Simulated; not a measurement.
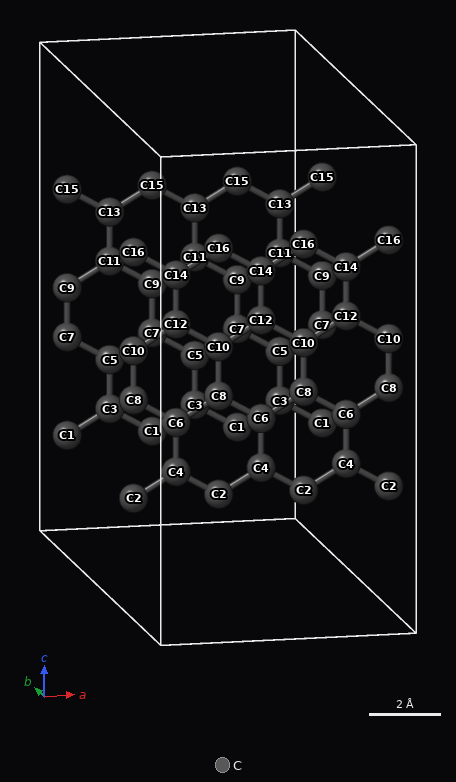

*The input geometry (ball-and-stick view of the 3 repeat of the cell, with the vacuum cut short, seen slightly off an axis; atoms are numbered from 1 in the order of the input). An atom can appear more than once, as a periodic image.*

## Geometry relaxation of C (part 1 of 3)

- system: C (slab, 16 atoms in the cell)
- method: DFT PBEsol, scalar-relativistic, plane waves, PAW, no spin polarisation

The structure derives from a Materials Project entry. The input holds or restrains some coordinates. Forces given for the steps count only the free coordinates. It belongs to a series of runs on one base structure; here: lower part held, upper part relaxed from the bulk's places. Figures and captions count atoms from 1; the log counts them from 0 in places.

Log:
```
Engine: dft, x86_64-unknown-linux-gnu
Pseudopotentials: kind: paw
Pseudopotential: C, paw, valence charge 4, recommended cutoff 420 eV (normal), C.paw
Functional definition: PBEsol
  exchange = pbesol_x
  correlation = pbesol_c
Crystal: 16 atoms, lattice volume = 926.179 Å³
Basis set: ecut = 420 eV, 18013 PW (Γ), exchange–correlation on 36×240×300 points (8 copies of the dense FFT grid, shifted against one another)
Bands: 48, of which v1, the nominal top of the filled ones, is band 32 counted from 1 (31 counted from 0)
Symmetry: 8 space group operations
k-points: 16 of 28
Non-local potential: C, projectors of the file, l = 0: 2, l = 1: 2, l = 2: 1
PAW form: soft (Blöchl's): semilocal exchange-correlation on the pseudo side does not see the compensation charge
PAW frozen core: C, regenerated for the run's functional, and the local potential with it (the file was generated under x = pbe(κ = 0.804, μ = 0.2195149727645171), c = pbe(β = 0.06672455060314922))
PAW one-centre angular grid: C, 110 points (default); XC on 64 Gauss nodes
Initial density: superposition of atomic densities (neutral atoms: chi_scale 0, normalization atom), corrected by the library's trained network
Initial wavefunctions: pseudopotential atomic-orbital guess
Functional: x = pbesol(κ = 0.804, μ = 0.12345679012345678), c = pbesol(β = 0.046)
SCF iter   1: F=—  HF=-3933.251848 eV  |F-HF|=—  |Δ(HF+E_count)|=         —  Δρ=1.17e-2  dr2=1.16e0  ethr=1.77e-3  p=0.000 e·Å  D=1.67e-14 V/Å  ΔV_dip=-0.00 eV  dr2_dipole=2.94e-9  V_vac-E_F(+/−)=6.66/6.66 eV  ⟨swp⟩=15.8  Hψ=5788  notcnv=0  defer=75
efield: sawtooth ramp at fractional position 0.9800 (placed from the atoms, in the widest stretch of the axis that holds none; the zero of the levels goes with the place), width 0.0400; the density the first Hamiltonian is built on has a dipole p = 0.000 e·Å; the dipole correction subtracts the counter field D = 1.67e-14 V/Å, which shifts the + side's vacuum level by -0.00 eV against the − side's; the planar-averaged density in the ramp window peaks in size at 7.6e-5 e/Å³
preconditioner: auto → LDOS  [metal: Δε(μ)=0.050 eV  Ē_g=12.996 eV  σ=0.100 eV  W_gap=0.27  n_scr=92 (ndim 8)  ℏωp=9.8 eV  f_vac=0.758  D(μ)=14.89/eV (n_scr^D=86)  β→1.0]
SCF iter   2: F=—  HF=-3933.098400 eV  |F-HF|=—  |Δ(HF+E_count)|=   1.53e-1  Δρ=7.18e-3  dr2=8.30e-1  ethr=1.77e-3  p=0.000 e·Å  D=1.70e-6 V/Å  ΔV_dip=-0.00 eV  dr2_dipole=6.01e-9  V_vac-E_F(+/−)=6.42/6.42 eV  ⟨swp⟩=3.6  Hψ=1491  notcnv=0  defer=149
SCF iter   3: F=—  HF=-3933.023044 eV  |F-HF|=—  |Δ(HF+E_count)|=   7.54e-2  Δρ=5.26e-3  dr2=4.46e-1  ethr=1.30e-3  p=0.000 e·Å  D=3.10e-6 V/Å  ΔV_dip=-0.00 eV  dr2_dipole=2.37e-8  V_vac-E_F(+/−)=6.29/6.29 eV  ⟨swp⟩=2.6  Hψ=962  notcnv=0  defer=149
SCF iter   4: F=—  HF=-3932.996128 eV  |F-HF|=—  |Δ(HF+E_count)|=   2.69e-2  Δρ=3.19e-3  dr2=1.22e-1  ethr=6.97e-4  p=-0.000 e·Å  D=-5.43e-6 V/Å  ΔV_dip=0.00 eV  dr2_dipole=8.90e-8  V_vac-E_F(+/−)=6.17/6.18 eV  ⟨swp⟩=2.4  Hψ=718  notcnv=0  defer=153
SCF iter   5: F=—  HF=-3932.976898 eV  |F-HF|=—  |Δ(HF+E_count)|=   1.92e-2  Δρ=8.77e-4  dr2=7.61e-3  ethr=1.91e-4  p=-0.000 e·Å  D=-4.72e-6 V/Å  ΔV_dip=0.00 eV  dr2_dipole=2.47e-8  V_vac-E_F(+/−)=6.07/6.07 eV  ⟨swp⟩=2.2  Hψ=1244  notcnv=0  defer=141
SCF iter   6: F=—  HF=-3932.976378 eV  |F-HF|=—  |Δ(HF+E_count)|=   5.20e-4  Δρ=4.77e-4  dr2=5.35e-3  ethr=1.19e-5  p=-0.000 e·Å  D=-2.08e-6 V/Å  ΔV_dip=0.00 eV  dr2_dipole=1.24e-10  V_vac-E_F(+/−)=6.10/6.10 eV  ⟨swp⟩=2.1  Hψ=1164  notcnv=0  defer=141
SCF iter   7: F=—  HF=-3932.976152 eV  |F-HF|=—  |Δ(HF+E_count)|=   2.26e-4  Δρ=1.14e-4  dr2=2.11e-4  ethr=8.36e-6  p=-0.000 e·Å  D=-1.37e-6 V/Å  ΔV_dip=0.00 eV  dr2_dipole=1.48e-9  V_vac-E_F(+/−)=6.10/6.10 eV  ⟨swp⟩=1.2  Hψ=671  notcnv=0  defer=141
SCF iter   8: F=—  HF=-3932.976162 eV  |F-HF|=—  |Δ(HF+E_count)|=   1.02e-5  Δρ=1.38e-4  dr2=3.69e-4  ethr=3.30e-7  p=-0.000 e·Å  D=-2.32e-8 V/Å  ΔV_dip=0.00 eV  dr2_dipole=1.36e-11  V_vac-E_F(+/−)=6.12/6.12 eV  ⟨swp⟩=2.3  Hψ=1094  notcnv=0  defer=141
iter 9 did not close the SCF: its close was put off until two iterations running show no level that it waits for move by more than its bar (scf_convergence_deferred on its scf_iter line)
SCF iter   9: F=-3932.976123 eV  HF=-3932.976123 eV  |F-HF|=7.41e-8  |Δ(HF+E_count)|=   3.86e-5  Δρ=1.87e-5  dr2=3.10e-6  ethr=1.56e-8  p=0.000 e·Å  D=2.35e-7 V/Å  ΔV_dip=-0.00 eV  dr2_dipole=1.50e-11  V_vac-E_F(+/−)=6.13/6.13 eV  ⟨swp⟩=38.8  Hψ=9178  notcnv=0
SCF iter  10: F=-3932.976125 eV  HF=-3932.976124 eV  |F-HF|=1.07e-7  |Δ(HF+E_count)|=   1.13e-6  Δρ=2.04e-6  dr2=8.74e-8  ethr=4.84e-9  p=0.000 e·Å  D=1.50e-7 V/Å  ΔV_dip=-0.00 eV  dr2_dipole=7.73e-12  V_vac-E_F(+/−)=6.13/6.13 eV  ⟨swp⟩=14.0  Hψ=6087  notcnv=0
SCF 1 converged in 10 iterations: F = -3932.976125 eV  dr2 = 8.74e-8
  greatest PAW one-centre occupation: 0.696 electrons in one spin orbital (limit 2), on the C atom at site 1 (counted from 0), in its partial waves of l = 0
relax step   1: F+E_penalty+E_count = -3932.97612455 eV  Δ(F+E_penalty+E_count) = +0.000e0 eV  max|allowed force component| = 2.983e0 eV/Å  Δτ_max = 0.0000 Å  (10 SCF iters, dr2 threshold 1.00e-5 eV, accepted)
Initial density: handed on by an earlier stage of this run
Initial wavefunctions: those handed on with the density
iter 1 solved again at ethr=2.26e-3 eV; its pass at ethr=3.10e-3 eV (dr2=1.45e0 eV) is discarded
SCF iter   1: F=—  HF=-3933.147394 eV  |F-HF|=—  |Δ(HF+E_count)|=         —  Δρ=5.04e-3  dr2=1.40e0  ethr=2.26e-3  p=0.000 e·Å  D=1.53e-7 V/Å  ΔV_dip=-0.00 eV  dr2_dipole=5.78e-1  V_vac-E_F(+/−)=6.11/6.11 eV  ⟨swp⟩=1.0  Hψ=1947  notcnv=0  defer=109
efield: sawtooth ramp at fractional position 0.9800 (handed on by an earlier solve), width 0.0400; the density the first Hamiltonian is built on has a dipole p = 0.000 e·Å; the dipole correction subtracts the counter field D = 1.53e-7 V/Å, which shifts the + side's vacuum level by -0.00 eV against the − side's; the planar-averaged density in the ramp window peaks in size at 2.0e-7 e/Å³
preconditioner: auto → LDOS  [metal: Δε(μ)=0.038 eV  Ē_g=13.032 eV  σ=0.100 eV  W_gap=0.21  n_scr=92 (ndim 8)  ℏωp=9.8 eV  f_vac=0.774  D(μ)=17.06/eV (n_scr^D=96)  β→1.0]
SCF iter   2: F=—  HF=-3933.117956 eV  |F-HF|=—  |Δ(HF+E_count)|=   2.94e-2  Δρ=1.51e-3  dr2=6.15e-2  ethr=2.18e-3  p=0.029 e·Å  D=5.58e-3 V/Å  ΔV_dip=-0.12 eV  dr2_dipole=2.13e-2  V_vac-E_F(+/−)=6.00/6.12 eV  ⟨swp⟩=1.5  Hψ=638  notcnv=0  defer=110
SCF iter   3: F=—  HF=-3933.121512 eV  |F-HF|=—  |Δ(HF+E_count)|=   3.56e-3  Δρ=7.81e-4  dr2=8.67e-3  ethr=9.61e-5  p=0.033 e·Å  D=6.52e-3 V/Å  ΔV_dip=-0.14 eV  dr2_dipole=1.64e-3  V_vac-E_F(+/−)=5.99/6.14 eV  ⟨swp⟩=2.4  Hψ=1191  notcnv=0  defer=149
SCF iter   4: F=—  HF=-3933.121523 eV  |F-HF|=—  |Δ(HF+E_count)|=   1.05e-5  Δρ=2.69e-4  dr2=1.70e-3  ethr=1.35e-5  p=0.034 e·Å  D=6.74e-3 V/Å  ΔV_dip=-0.15 eV  dr2_dipole=3.27e-4  V_vac-E_F(+/−)=5.99/6.13 eV  ⟨swp⟩=2.4  Hψ=1067  notcnv=0  defer=149
SCF iter   5: F=—  HF=-3933.121688 eV  |F-HF|=—  |Δ(HF+E_count)|=   1.65e-4  Δρ=1.45e-4  dr2=3.89e-4  ethr=2.66e-6  p=0.036 e·Å  D=7.00e-3 V/Å  ΔV_dip=-0.15 eV  dr2_dipole=9.13e-7  V_vac-E_F(+/−)=5.98/6.13 eV  ⟨swp⟩=1.2  Hψ=623  notcnv=0  defer=149
SCF iter   6: F=—  HF=-3933.121705 eV  |F-HF|=—  |Δ(HF+E_count)|=   1.75e-5  Δρ=9.04e-5  dr2=2.45e-4  ethr=6.08e-7  p=0.038 e·Å  D=7.47e-3 V/Å  ΔV_dip=-0.16 eV  dr2_dipole=7.07e-5  V_vac-E_F(+/−)=5.97/6.13 eV  ⟨swp⟩=2.1  Hψ=769  notcnv=0  defer=149
SCF iter   7: F=-3933.121704 eV  HF=-3933.121708 eV  |F-HF|=4.30e-6  |Δ(HF+E_count)|=   2.98e-6  Δρ=2.79e-5  dr2=1.41e-5  ethr=1.56e-7  p=0.039 e·Å  D=7.55e-3 V/Å  ΔV_dip=-0.17 eV  dr2_dipole=6.50e-9  V_vac-E_F(+/−)=5.97/6.13 eV  ⟨swp⟩=25.1  Hψ=8330  notcnv=0
SCF 2 converged in 7 iterations: F = -3933.121704 eV  dr2 = 1.41e-5
  greatest PAW one-centre occupation: 0.699 electrons in one spin orbital (limit 2), on the C atom at site 15 (counted from 0), in its partial waves of l = 0
relax step   2: F+E_penalty+E_count = -3933.12170416 eV  Δ(F+E_penalty+E_count) = -1.456e-1 eV  max|allowed force component| = 2.004e0 eV/Å  Δτ_max = 0.0173 Å  (7 SCF iters, dr2 threshold 1.00e-4 eV, accepted)
SCF iter   1: F=—  HF=-3933.313472 eV  |F-HF|=—  |Δ(HF+E_count)|=         —  Δρ=7.74e-3  dr2=3.42e0  ethr=3.10e-3  p=0.039 e·Å  D=7.55e-3 V/Å  ΔV_dip=-0.17 eV  dr2_dipole=1.41e0  V_vac-E_F(+/−)=5.91/6.08 eV  ⟨swp⟩=2.4  Hψ=1491  notcnv=0  defer=145
efield: sawtooth ramp at fractional position 0.9800 (handed on by an earlier solve), width 0.0400; the density the first Hamiltonian is built on has a dipole p = 0.039 e·Å; the dipole correction subtracts the counter field D = 7.55e-3 V/Å, which shifts the + side's vacuum level by -0.17 eV against the − side's; the planar-averaged density in the ramp window peaks in size at 3.1e-7 e/Å³
preconditioner: auto → LDOS  [metal: Δε(μ)=0.032 eV  Ē_g=13.091 eV  σ=0.100 eV  W_gap=0.18  n_scr=92 (ndim 8)  ℏωp=9.8 eV  f_vac=0.775  D(μ)=13.75/eV (n_scr^D=82)  β→1.0]
SCF iter   2: F=—  HF=-3933.223180 eV  |F-HF|=—  |Δ(HF+E_count)|=   9.03e-2  Δρ=1.50e-3  dr2=2.01e-2  ethr=3.10e-3  p=0.101 e·Å  D=1.97e-2 V/Å  ΔV_dip=-0.43 eV  dr2_dipole=3.56e-3  V_vac-E_F(+/−)=5.68/6.12 eV  ⟨swp⟩=1.8  Hψ=934  notcnv=0  defer=129
SCF iter   3: F=—  HF=-3933.241660 eV  |F-HF|=—  |Δ(HF+E_count)|=   1.85e-2  Δρ=8.04e-4  dr2=4.31e-3  ethr=3.15e-5  p=0.105 e·Å  D=2.05e-2 V/Å  ΔV_dip=-0.45 eV  dr2_dipole=6.11e-5  V_vac-E_F(+/−)=5.67/6.13 eV  ⟨swp⟩=2.0  Hψ=1203  notcnv=0  defer=129
SCF iter   4: F=—  HF=-3933.241351 eV  |F-HF|=—  |Δ(HF+E_count)|=   3.09e-4  Δρ=1.66e-4  dr2=3.26e-4  ethr=6.74e-6  p=0.107 e·Å  D=2.10e-2 V/Å  ΔV_dip=-0.46 eV  dr2_dipole=1.05e-4  V_vac-E_F(+/−)=5.66/6.13 eV  ⟨swp⟩=2.0  Hψ=1197  notcnv=0  defer=129
SCF iter   5: F=—  HF=-3933.241829 eV  |F-HF|=—  |Δ(HF+E_count)|=   4.78e-4  Δρ=7.52e-5  dr2=1.21e-4  ethr=5.09e-7  p=0.110 e·Å  D=2.16e-2 V/Å  ΔV_dip=-0.48 eV  dr2_dipole=3.38e-5  V_vac-E_F(+/−)=5.65/6.13 eV  ⟨swp⟩=2.4  Hψ=1108  notcnv=0  defer=129
SCF iter   6: F=-3933.241792 eV  HF=-3933.241835 eV  |F-HF|=4.36e-5  |Δ(HF+E_count)|=   6.68e-6  Δρ=5.37e-5  dr2=7.26e-5  ethr=1.56e-7  p=0.112 e·Å  D=2.19e-2 V/Å  ΔV_dip=-0.48 eV  dr2_dipole=8.71e-6  V_vac-E_F(+/−)=5.64/6.13 eV  ⟨swp⟩=25.3  Hψ=8186  notcnv=0
SCF 3 converged in 6 iterations: F = -3933.241792 eV  dr2 = 7.26e-5
  greatest PAW one-centre occupation: 0.705 electrons in one spin orbital (limit 2), on the C atom at site 15 (counted from 0), in its partial waves of l = 0
relax step   3: F+E_penalty+E_count = -3933.24179187 eV  Δ(F+E_penalty+E_count) = -1.201e-1 eV  max|allowed force component| = 1.620e-1 eV/Å  Δτ_max = 0.0469 Å  (6 SCF iters, dr2 threshold 1.00e-4 eV, accepted)
iter 1 solved again at ethr=1.59e-4 eV; its pass at ethr=3.10e-3 eV (dr2=1.02e-1 eV) is discarded
```

Timing: the PBEsol relaxation behind this (16 atoms in its input) needed 9 min of wall time on 2 threads of AMD EPYC (Zen 3), with a peak memory of 1.3 GiB. The command was `dft run input.yaml --threads 2 --pin off --max-ram 5120MiB --backend cpu --events-out ev --progress --plain --runs-dir out`. The host was shared, and the program was a development build.
